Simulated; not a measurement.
## Electronic structure of Ni (slab) in real space

Input file:

```
crystal:
  lattice:
    - [4.9758759219, 0.0, 0.0]
    - [-1.2439689805, 2.1546174772, 0.0]
    - [0.0, 0.0, 23.094178516]
  atoms:
    - { symbol: Ni, position: [0.3333333333, 0.3333333333, 0.3680581231], spin: 0.75 }
    - { symbol: Ni, position: [0.8333333333, 0.3333333333, 0.3680581231], spin: 0.75 }
    - { symbol: Ni, position: [0.6666666667, 0.6666666667, 0.4560193744], spin: 0.75 }
    - { symbol: Ni, position: [0.1666666667, 0.6666666667, 0.4560193744], spin: 0.75 }
    - { symbol: Ni, position: [0.0, 0.0, 0.5439806256], spin: 0.75 }
    - { symbol: Ni, position: [0.5, 0.0, 0.5439806256], spin: 0.75 }
    - { symbol: Ni, position: [0.3333333333, 0.3333333333, 0.6319418769], spin: 0.75 }
    - { symbol: Ni, position: [0.8333333333, 0.3333333333, 0.6319418769], spin: 0.75 }
basis:
  ecutwfc: 420
kpoints:
  mp_grid: { grid: [7, 13, 1] }
hamiltonian:
  xc: pbe
scf:
  occupations: { method: gaussian, width: 0.1 }
output:
  forces: true
  eigenvalues: true
  populations: true
  write_density: true
  write_potential: true
  elf: true
  volumetric_format: npy
magnetization:
  spin_polarized: true
relax:
  adjacent_minimum: "off"
  f_tol: 0.03
  max_steps: 70
  constraints: [{ sites: [0, 1, 2, 3] }]
efield:
  axis: 3
  dipole_correction: true
```

Command:

```sh
dft run input.yaml --threads 4 --pin off --max-ram 10240MiB --backend cpu --events-out ev --progress --plain --runs-dir out
```

The fields are those of the run's last geometry, not of the input's.

Spin-polarised.

The calculation used an electronic-structure code, DFT PBE, scalar-relativistic, plane waves, PAW.

In a PAW calculation such maps are meaningful between the atoms, not at the nuclei.

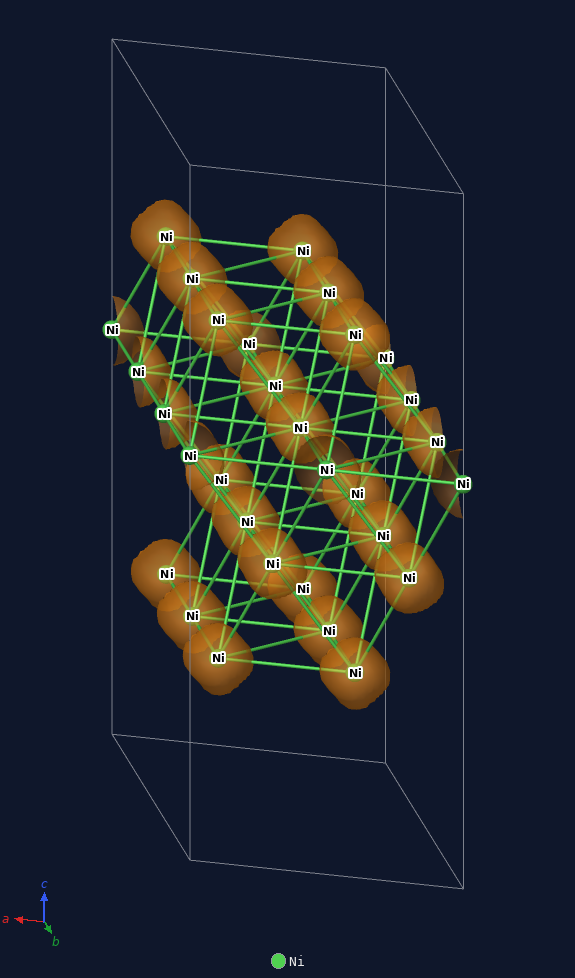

Figure 1. Isosurface of the magnetisation density (up minus down) at +0.2 e/Å³ (orange), seen at an oblique angle. Sticks mark near contacts.

Describe the spin distribution.

Answer. The spin density sits on Ni: +0.7 μB (×8) in one cell of 8 atoms: parallel moments (a ferromagnetic arrangement) in this solution. The cell of the calculation (8 atoms) carries 5.3 μB of net spin moment.

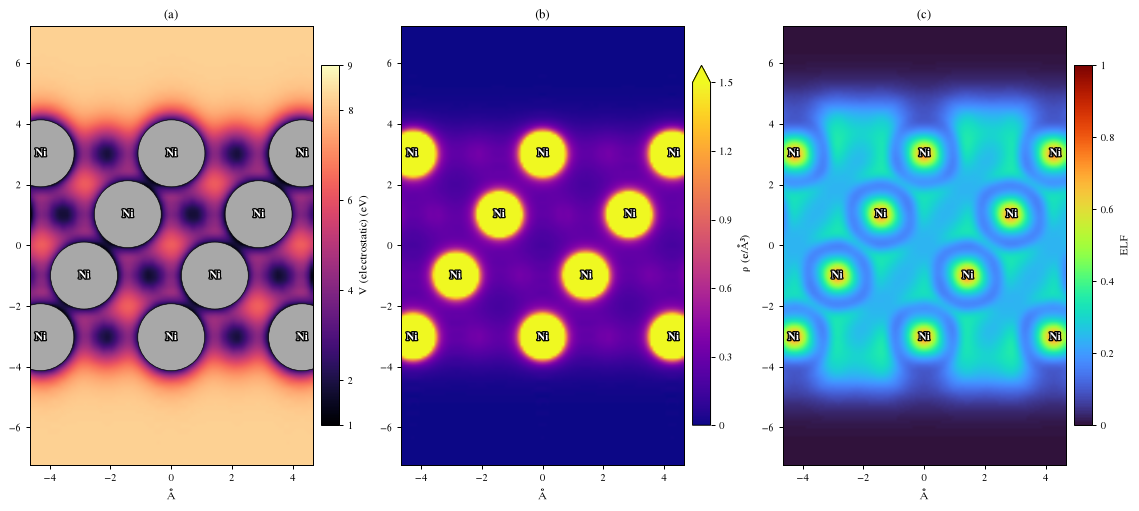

Figure 2. (a) electrostatic potential (local pseudopotential plus Hartree) felt by an electron; (b) valence electron density; (c) electron localisation function on the (11̄0) plane of the calculation cell, a cut from vacuum to vacuum. Grey discs cover the atomic cores in the potential map.

What do the fields say about this system?

Answer.
- The section cuts through Ni sites.
- Ni–Ni (2.49 Å): ρ at the midpoint is about 0.32 e/Å³; the ELF is about 0.25 at the midpoint (no shared electron pair shows on this line).
- The density dies away to nearly zero in the vacuum.
- The features right at Ni lie inside the PAW spheres, where the map follows smoothed inner orbitals and isn't to be read closely.
- Outside the cores the potential energy rises away from the atoms and is highest in the vacuum; its zero is arbitrary.

Does the calculation give a band gap?

Answer. It is metallic or semimetallic at this level of theory: no gap opens.

Timing: the PBE relaxation behind this (8 atoms in its input) took 2.7 min (wall time) on 4 threads of Intel Xeon Platinum 8488C (Sapphire Rapids), with a peak memory of 1.8 GiB. The host was shared, so the time is rough. The program was a development build.
